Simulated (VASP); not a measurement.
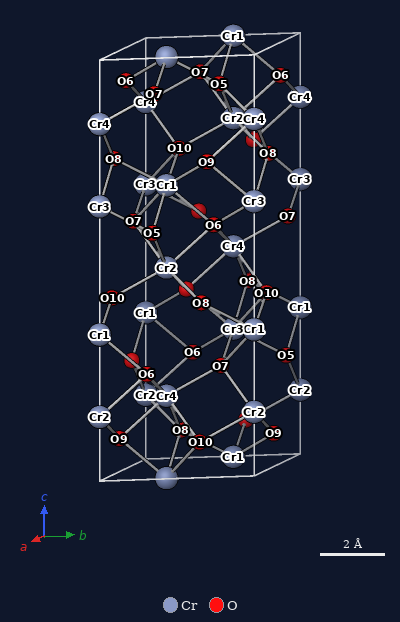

*The structure as given in the input (ball-and-stick view of the cell 3 times as large as that of the calculation, set on its symmetry axes, seen slightly off an axis; atoms are numbered from 1 in the order of the input).*

Near neighbours in the crystal (not all of them lie inside the picture): Cr has 6 O at 1.97 to 2.01 Å; O has 4 Cr at 1.97 to 2.01 Å.

Cr2O3: geometry relaxation (part 1 of 3)

Cr2O3 (10 atoms in the cell), computed with Kohn-Sham DFT of a periodic cell, r2SCAN, VASP PAW PBE potentials, recommended, spin-polarised (VASP 6.6.1).

The structure derives from an entry of the Crystallography Open Database.

**INCAR**
```
PREC = Accurate
ENCUT = 600
EDIFF = 1E-7
ISMEAR = 1
SIGMA = 0.1
LREAL = False
LASPH = True
NELM = 150
ALGO = Normal
ISIF = 3
LWAVE = False
LCHARG = False
ISPIN = 2
MAGMOM = 3 -3 3 -3 0 0 0 0 0 0
LORBIT = 11
LMAXMIX = 4
METAGGA = R2SCAN
LMIXTAU = True
IBRION = 2
NSW = 90
EDIFFG = -0.005
AMIX = 0.2
BMIX = 1E-4
AMIX_MAG = 0.8
BMIX_MAG = 1E-4
KPAR = 4
```

**KPOINTS**
```
Automatic mesh
0
Gamma
  9 9 9
```

**POSCAR**
```
Cr2O3                                   
1.0
    2.5013762561      1.4441702526      4.4750676499
   -2.5013762561      1.4441702526      4.4750676499
   -0.0000000000     -2.8883405052      4.4750676499
  Cr              O             
     4     6
Direct
     0.3477897804079587    0.3477897804079587    0.3477897804079587
     0.1522102195920413    0.1522102195920413    0.1522102195920413
     0.6522102195920413    0.6522102195920413    0.6522102195920413
     0.8477897804079587    0.8477897804079587    0.8477897804079587
     0.5549795941814311    0.9450204058185689    0.2500000000000000
     0.2499999999999998    0.5549795941814311    0.9450204058185693
     0.9450204058185689    0.2500000000000003    0.5549795941814307
     0.4450204058185690    0.0549795941814311    0.7500000000000000
     0.7500000000000001    0.4450204058185692    0.0549795941814306
     0.0549795941814308    0.7499999999999999    0.4450204058185694
```

Machine: 4 threads of Intel Xeon (Sapphire Rapids), 176 GiB of memory available, shared host.

Command:
```bash
cat potpaw_PBE.64/Cr_pv/POTCAR potpaw_PBE.64/O/POTCAR > POTCAR
mpirun -np 4 vasp_std > vasp.out
```

**OSZICAR**
```
N       E                     dE             d eps       ncg     rms          rms(c)
DAV:   1     0.128554087088E+04    0.12855E+04   -0.51807E+04 17256   0.221E+03
DAV:   2     0.482847745094E+02   -0.12373E+04   -0.11969E+04 17092   0.638E+02
DAV:   3    -0.148432321174E+03   -0.19672E+03   -0.19245E+03 22316   0.225E+02
DAV:   4    -0.157995356954E+03   -0.95630E+01   -0.89409E+01 20352   0.479E+01
DAV:   5    -0.158304350341E+03   -0.30899E+00   -0.30810E+00 22354   0.843E+00    0.457E+01
DAV:   6    -0.119634328226E+03    0.38670E+02   -0.55259E+01 21636   0.533E+01    0.278E+01
DAV:   7    -0.119767571541E+03   -0.13324E+00   -0.18563E+01 23650   0.270E+01    0.199E+01
DAV:   8    -0.120003700732E+03   -0.23613E+00   -0.21589E+00 20018   0.132E+01    0.150E+01
DAV:   9    -0.120106901126E+03   -0.10320E+00   -0.52691E-01 23340   0.592E+00    0.625E+00
DAV:  10    -0.120155424431E+03   -0.48523E-01   -0.20917E-01 21720   0.409E+00    0.159E+00
DAV:  11    -0.120154519934E+03    0.90450E-03   -0.78811E-02 24540   0.159E+00    0.141E+00
DAV:  12    -0.120152667944E+03    0.18520E-02   -0.13536E-02 20148   0.102E+00    0.784E-01
DAV:  13    -0.120152588824E+03    0.79120E-04   -0.15792E-03 21980   0.273E-01    0.319E-01
DAV:  14    -0.120152323316E+03    0.26551E-03   -0.10962E-03 20058   0.217E-01    0.121E-01
DAV:  15    -0.120152243202E+03    0.80113E-04   -0.11891E-04 21354   0.544E-02    0.504E-02
DAV:  16    -0.120152223147E+03    0.20055E-04   -0.52168E-05 23934   0.458E-02    0.137E-02
DAV:  17    -0.120152222651E+03    0.49599E-06   -0.53745E-06 20536   0.134E-02    0.880E-03
DAV:  18    -0.120152225973E+03   -0.33219E-05   -0.19186E-06 19668   0.954E-03    0.359E-03
DAV:  19    -0.120152224590E+03    0.13831E-05   -0.15382E-07 13450   0.341E-03    0.177E-03
DAV:  20    -0.120152225278E+03   -0.68849E-06   -0.74770E-08 11270   0.267E-03    0.111E-03
DAV:  21    -0.120152225892E+03   -0.61414E-06   -0.31984E-08  9944   0.112E-03    0.820E-04
DAV:  22    -0.120152225419E+03    0.47342E-06   -0.10285E-08  9604   0.694E-04    0.479E-04
DAV:  23    -0.120152225697E+03   -0.27824E-06   -0.41247E-09  9576   0.409E-04    0.307E-04
DAV:  24    -0.120152225496E+03    0.20114E-06   -0.32195E-09  9522   0.363E-04    0.180E-04
DAV:  25    -0.120152225397E+03    0.99017E-07   -0.17382E-09  9518   0.201E-04
   1 F= -.12015223E+03 E0= -.12015388E+03  d E =-.120152E+03  mag=     0.0000
       N       E                     dE             d eps       ncg     rms          rms(c)
DAV:   1    -0.120152218773E+03    0.67228E-05   -0.61000E-03 17646   0.593E-01    0.495E-02
DAV:   2    -0.120152230046E+03   -0.11273E-04   -0.23442E-04 17672   0.108E-01    0.369E-02
DAV:   3    -0.120152230729E+03   -0.68227E-06   -0.69977E-06 24142   0.160E-02    0.228E-02
DAV:   4    -0.120152237090E+03   -0.63615E-05   -0.16213E-06 20208   0.787E-03    0.104E-02
DAV:   5    -0.120152241096E+03   -0.40064E-05   -0.59269E-07 17280   0.413E-03    0.742E-03
DAV:   6    -0.120152242267E+03   -0.11707E-05   -0.62595E-08  9614   0.198E-03    0.561E-03
DAV:   7    -0.120152243443E+03   -0.11757E-05   -0.20132E-07 11232   0.291E-03    0.265E-03
DAV:   8    -0.120152244119E+03   -0.67636E-06   -0.16057E-07 10472   0.236E-03    0.750E-04
DAV:   9    -0.120152244294E+03   -0.17512E-06   -0.29735E-08  9336   0.111E-03    0.404E-04
DAV:  10    -0.120152244234E+03    0.60581E-07   -0.69939E-09  9298   0.632E-04
   2 F= -.12015224E+03 E0= -.12015390E+03  d E =-.188366E-04  mag=    -0.0000
```

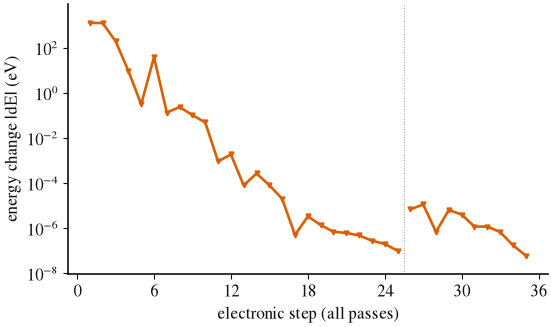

*Convergence of the self-consistent field: energy change |dE| against the electronic step. Each stretch between dotted lines is the SCF of one geometry step of a relaxation.*

The 2 ionic steps take 10 to 25 electronic steps each. The density is held fixed in the first few steps, and dE rises again when its update begins.

**Parts of OUTCAR**
```
PREC = Accurate
   ENCUT = 600
   EDIFF = 1E-7
   ISMEAR = 1
   LREAL = False
   LASPH = True
   NELM = 150
   ISIF = 3
   ISPIN = 2
   LORBIT = 11
   METAGGA = R2SCAN
   IBRION = 2
   NSW = 90
   EDIFFG = -0.005
   AMIX = 0.2
   AMIX_MAG = 0.8

 ion  position               nearest neighbor table
   1  0.348  0.348  0.348-   9 1.97   8 1.97  10 1.97   7 2.01   6 2.01   5 2.01   2 2.63   3 2.91
                             3 2.91   3 2.91
   2  0.152  0.152  0.152-  10 1.97   8 1.97   9 1.97   7 2.01   6 2.01   5 2.01   1 2.63   4 2.91
                             4 2.91   4 2.91
   3  0.652  0.652  0.652-   6 1.97   5 1.97   7 1.97   9 2.01  10 2.01   8 2.01   4 2.63   1 2.91
                             1 2.91   1 2.91
   4  0.848  0.848  0.848-   7 1.97   5 1.97   6 1.97   9 2.01  10 2.01   8 2.01   3 2.63   2 2.91
                             2 2.91   2 2.91
   5  0.555  0.945  0.250-   3 1.97   4 1.97   1 2.01   2 2.01
   6  0.250  0.555  0.945-   3 1.97   4 1.97   1 2.01   2 2.01
   7  0.945  0.250  0.555-   4 1.97   3 1.97   1 2.01   2 2.01
   8  0.445  0.055  0.750-   1 1.97   2 1.97   3 2.01   4 2.01
   9  0.750  0.445  0.055-   1 1.97   2 1.97   3 2.01   4 2.01
  10  0.055  0.750  0.445-   2 1.97   1 1.97   3 2.01   4 2.01

  LATTYP: Found a trigonal (rhomboedric) cell.
 ALAT       =     5.3262314411
 COS(alpha) =     0.5588889135

  Lattice vectors:

 A1 = (   2.5013762561,   1.4441702526,   4.4750676499)
 A2 = (  -2.5013762561,   1.4441702526,   4.4750676499)
 A3 = (   0.0000000000,  -2.8883405052,   4.4750676499)

Analysis of symmetry for initial positions (statically):
=====================================================================
 Subroutine PRICEL returns:
 Original cell was already a primitive cell.

 Routine SETGRP: Setting up the symmetry group for a
 trigonal (rhombohedral) supercell.

 Subroutine GETGRP returns: Found 12 space group operations
 (whereof  6 operations were pure point group operations)
 out of a pool of 12 trial point group operations.

The static configuration has the point symmetry S_6 .
 The point group associated with its full space group is D_3d.

Analysis of symmetry for dynamics (positions and initial velocities):
=====================================================================
 Subroutine PRICEL returns:
 Original cell was already a primitive cell.

 Routine SETGRP: Setting up the symmetry group for a
 trigonal (rhombohedral) supercell.

 Subroutine GETGRP returns: Found 12 space group operations
 (whereof  6 operations were pure point group operations)
 out of a pool of 12 trial point group operations.

The dynamic configuration has the point symmetry S_6 .
 The point group associated with its full space group is D_3d.

Analysis of structural, dynamic, and magnetic symmetry:
=====================================================================
 Subroutine PRICEL returns:
 Original cell was already a primitive cell.

 Routine SETGRP: Setting up the symmetry group for a
 trigonal (rhombohedral) supercell.

 Subroutine GETGRP returns: Found 12 space group operations
 (whereof  6 operations were pure point group operations)
 out of a pool of 12 trial point group operations.

The overall configuration has the point symmetry S_6 .
 The point group associated with its full space group is D_3d.

 Subroutine INISYM returns: Found 12 space group operations
 (whereof  6 operations are pure point group operations),
 and found     1 'primitive' translations

----------------------------------------------------------------------------------------

                                     Primitive cell

  volume of cell :      96.9948

  direct lattice vectors                    reciprocal lattice vectors
     2.501376256  1.444170253  4.475067650     0.199889960  0.115406522  0.074486770
    -2.501376256  1.444170253  4.475067650    -0.199889960  0.115406522  0.074486770
     0.000000000 -2.888340505  4.475067650     0.000000000 -0.230813045  0.074486770

  length of vectors
     5.326231441  5.326231441  5.326231439     0.242534411  0.242534411  0.242534411

  position of ions in fractional coordinates (direct lattice)
     0.347789780  0.347789780  0.347789780
     0.152210220  0.152210220  0.152210220
     0.652210220  0.652210220  0.652210220
     0.847789780  0.847789780  0.847789780
     0.554979594  0.945020406  0.250000000
     0.250000000  0.554979594  0.945020406
     0.945020406  0.250000000  0.554979594
     0.445020406  0.054979594  0.750000000
     0.750000000  0.445020406  0.054979594
     0.054979594  0.750000000  0.445020406

  ion indices of the primitive-cell ions
   primitive index   ion index
                 1           1
                 2           2
                 3           3
                 4           4
                 5           5
                 6           6
                 7           7
                 8           8
                 9           9
                10          10

----------------------------------------------------------------------------------------

 KPOINTS: Automatic mesh

Automatic generation of k-mesh.
 Grid dimensions read from file:
 generate k-points for:    9    9    9

 Generating k-lattice:

  Cartesian coordinates                     Fractional coordinates (reciprocal lattice)
     0.022209996  0.012822947  0.008276308     0.111111111 -0.000000000  0.000000000
    -0.022209996  0.012822947  0.008276308    -0.000000000  0.111111111  0.000000000
     0.000000000 -0.025645894  0.008276308     0.000000000  0.000000000  0.111111111

  Length of vectors
     0.026948268  0.026948268  0.026948268

  Shift w.r.t. Gamma in fractional coordinates (k-lattice)
     0.000000000  0.000000000  0.000000000

 Subroutine IBZKPT returns following result:
 ===========================================

 Found     85 irreducible k-points:

 Following reciprocal coordinates:
            Coordinates               Weight
  0.000000  0.000000  0.000000      1.000000
  0.111111 -0.000000  0.000000      6.000000
  0.222222 -0.000000 -0.000000      6.000000
  0.333333 -0.000000 -0.000000      6.000000
  0.444444 -0.000000 -0.000000      6.000000
  0.111111  0.111111  0.000000      6.000000
  0.222222  0.111111 -0.000000     12.000000
  0.333333  0.111111  0.000000     12.000000
  0.444444  0.111111 -0.000000     12.000000
 -0.444444  0.111111  0.000000     12.000000
 -0.333333  0.111111  0.000000     12.000000
 -0.222222  0.111111  0.000000     12.000000
 -0.111111  0.111111  0.000000      6.000000
  0.222222  0.222222 -0.000000      6.000000
  0.333333  0.222222 -0.000000     12.000000
  0.444444  0.222222 -0.000000     12.000000
 -0.444444  0.222222  0.000000     12.000000
 -0.333333  0.222222 -0.000000     12.000000
 -0.222222  0.222222  0.000000      6.000000
  0.333333  0.333333 -0.000000      6.000000
  0.444444  0.333333 -0.000000     12.000000
 -0.444444  0.333333  0.000000     12.000000
 -0.333333  0.333333  0.000000      6.000000
  0.444444  0.444444 -0.000000      6.000000
 [... further k-points ...]
   k-points           NKPTS =     85   k-points in BZ     NKDIM =     85   number of bands    NBANDS=     50
   number of dos      NEDOS =    301   number of ions     NIONS =     10
   total plane-waves  NPLWV = 110592
   dimension x,y,z NGX =    48 NGY =   48 NGZ =   48
   dimension x,y,z NGXF=    96 NGYF=   96 NGZF=   96
   ions per type =               4   6
   NGX,Y,Z   is equivalent  to a cutoff of  14.98, 14.98, 14.98 a.u.
   NGXF,Y,Z  is equivalent  to a cutoff of  29.96, 29.96, 29.96 a.u.
 SYSTEM =  unknown system
   PREC   = accura    normal or accurate (medium, high low for compatibility)
   ISTART =      0    job   : 0-new  1-cont  2-samecut
   ICHARG =      2    charge: 1-file 2-atom 10-const
   ISPIN  =      2    spin polarized calculation?
   LNONCOLLINEAR =      F non collinear calculations
   LSORBIT =      F    spin-orbit coupling
   LASPH  =      T    aspherical Exc in radial PAW
   ENCUT  =  600.0 eV  44.10 Ry    6.64 a.u.  10.64 10.64 10.64*2*pi/ulx,y,z
   NELM   =    150;   NELMIN=  2; NELMDL= -5     # of ELM steps
   EDIFF  = 0.1E-06   stopping-criterion for ELM
   LREAL  =      F    real-space projection
   EDIFFG = -.5E-02   stopping-criterion for IOM
   NSW    =     90    number of steps for IOM
   IBRION =      2    ionic relax: 0-MD 1-quasi-New 2-CG
   NFREE  =      1    steps in history (QN), initial steepest desc. (CG)
   ISIF   =      3    stress and relaxation
   ISYM   =      2    0-nonsym 1-usesym 2-fastsym
   POTIM  = 0.5000    time-step for ionic-motion
   TEBEG  =    0.0;   TEEND  =   0.0 temperature during run
   PSTRESS=    0.0 pullay stress
   NELECT =      84.0000    total number of electrons
   NUPDOWN=      -1.0000    fix difference up-down
   EMIN   =  10.00;   EMAX   =-10.00  energy-range for DOS
   EFERMI =   0.00;   METHOD = LEGACY
   ISMEAR =     1;   SIGMA  =   0.10  broadening in eV -4-tet -1-fermi 0-gaus
   EFERMI_NEDOS =   21; number of points for ismear=-14 and -15
   IALGO  =     38    algorithm
   IMIX   =      4    mixing-type and parameters
     AMIX     =   0.20;   BMIX     =  0.00
     AMIX_MAG =   0.80;   BMIX_MAG =  0.00
  volume/ion in A,a.u.               =       9.70        65.46
  Fermi-wavevector in a.u.,A,eV,Ry     =   1.560457  2.948836 33.130545  2.435026
  Thomas-Fermi vector in A             =   2.663666
   LORBIT       =     11    0 simple, 1 ext, 2 COOP (PROOUT), +10 PAW based schemes
   METAGGA = R2SCAN    functional components
   LHFCALC =     F    Hartree Fock is set to
   AEXX    =    0.0000 exact exchange contribution
   IVDW    =     0    specifies the selected vdW correction
   LEPSILON=     F    determine dielectric tensor
   LRPA    =     F    only Hartree local field effects (RPA)
 conjugate gradient relaxation of ions
 spin polarized calculation
 Methfessel and Paxton  Order N= 1 SIGMA  =   0.10
  energy-cutoff  :      600.00
  volume of cell :       96.99
 maximum number of plane-waves:      3253
 NGX is ok and might be reduce to    48
   NGX = 21   NGY = 21   NGZ = 21

--------------------------------------- Ionic step        1  -------------------------------------------

 number of electron      83.9999995 magnetization      -0.0000000

 number of electron      83.9999995 magnetization       0.0000000
```

Time and hardware: the r2SCAN cell relaxation behind this (10 atoms in its input) took 48 min on 4 MPI ranks of Intel Xeon Platinum 8488C (Sapphire Rapids). The machine was shared with other jobs, which can slow a run.
